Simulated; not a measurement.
# Charge states of H_i in GaP

An H interstitial, placed at a bond centre next to P (H_i) in GaP (F4̄3m), in a supercell of 54 atoms. The total energies were computed with r²SCAN. Formation energies are given with chemical potentials of the pure elements. The solid line is the lowest formation energy, dotted lines continue each charge state, and the slope is the charge.

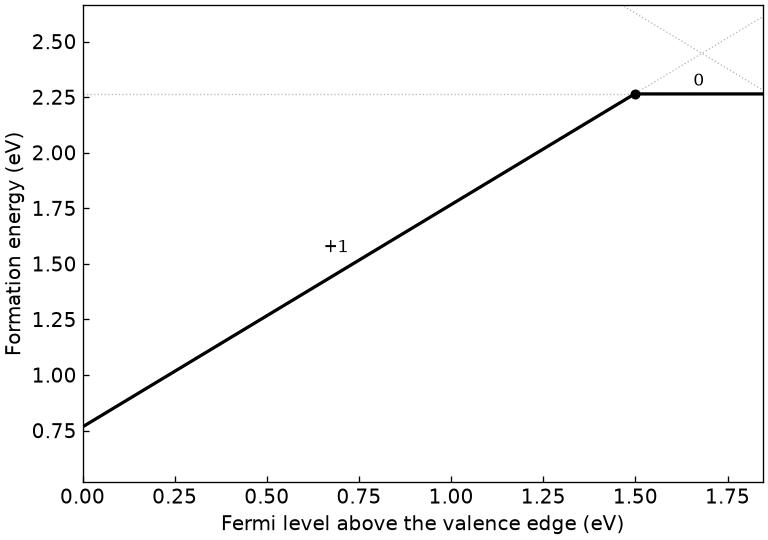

**Which charge state is the lowest with the Fermi level 0.7 eV above the valence edge, and what does the defect cost there?** +1, at 1.47 eV.

**Where is the level ε(+1/0)?** 1.50 eV above the valence edge, which is 0.35 eV below the conduction edge.

Charge states from +1 to −1 were run. Only this site was run; in some charge states another one may be lower. Charged states carry corrections for the periodic images and the potential's zero, of up to 0.17 eV. The gap is 1.85 eV in r²SCAN, as a rule still less than the measured one. H is taken from the pure element. If one of its compounds is more stable under these conditions, the defect costs more, by the same amount in every charge state.

Wall times in the study that this comes from, which may hold more runs than are used here, on shared hosts:

| run | level | formula | atoms | charge | k-mesh | cutoff | hardware | runs | wall time |
| --- | --- | --- | --- | --- | --- | --- | --- | --- | --- |
| cell relaxation | r2SCAN | GaP | 2 | 0 | 9×9×9 | 500 eV | 1 × NVIDIA GB200 (shared by up to 2 runs) with 32 threads of Arm Neoverse V2 | 1 | 1.7 s |
| SCF | r2SCAN | GaP | 2 | 0 | 9×9×9 | 500 eV | 1 × NVIDIA GB200 (shared by up to 2 runs) with 32 threads of Arm Neoverse V2 | 1 | 1 s |
| SCF | r2SCAN | GaP | 54 | 0 | 1×1×1 | 500 eV | 1 × NVIDIA GB200 (shared by up to 2 runs) with 32 threads of Arm Neoverse V2 | 2 | 1.8 to 2 s each |
| relaxation of atoms | r2SCAN | Ga27P27H | 55 | -1 | 2×2×2 | 500 eV | 1 × NVIDIA GB200 (shared by up to 2 runs) with 32 threads of Arm Neoverse V2 | 1 | 15 s |
| relaxation of atoms | r2SCAN, spin-polarised | Ga27P27H | 55 | 0 | 2×2×2 | 500 eV | 1 × NVIDIA GB200 (shared by up to 2 runs) with 32 threads of Arm Neoverse V2 | 1 | 21 s |
| relaxation of atoms | r2SCAN | Ga27P27H | 55 | +1 | 2×2×2 | 500 eV | 1 × NVIDIA GB200 (shared by up to 2 runs) with 32 threads of Arm Neoverse V2 | 1 | 12 s |
| relaxation of atoms | r2SCAN | GaP | 2 | 0 | 6×6×6 | 500 eV | 1 × NVIDIA GB200 (shared by up to 2 runs) with 32 threads of Arm Neoverse V2 | 1 | 2.2 s |
| SCF, from a saved state | r2SCAN | Ga27P27H | 55 | -1 | 2×2×2 | 500 eV | 1 × NVIDIA GB200 (shared by up to 2 runs) with 32 threads of Arm Neoverse V2 | 1 | 3.3 s |
| SCF and fields at the nuclei, from a saved state | r2SCAN, spin-polarised | Ga27P27H | 55 | 0 | 2×2×2 | 500 eV | 1 × NVIDIA GB200 (shared by up to 2 runs) with 32 threads of Arm Neoverse V2 | 1 | 8.7 s |
| SCF, from a saved state | r2SCAN | Ga27P27H | 55 | +1 | 2×2×2 | 500 eV | 1 × NVIDIA GB200 (shared by up to 2 runs) with 32 threads of Arm Neoverse V2 | 1 | 3.2 s |
| SCF and bands | r2SCAN | GaP | 2 | 0 | 6×6×6 | 500 eV | 1 × NVIDIA GB200 (shared by up to 2 runs) with 32 threads of Arm Neoverse V2 | 1 | 2.9 s |
| place-levels (post-processing) | r2SCAN | Ga27P27H | 55 | 0 | – | – | 32 threads of Arm Neoverse V2 | 1 | 0.16 s |

Each time is that of one step. Some steps read the files of earlier runs, which need not all be listed here.
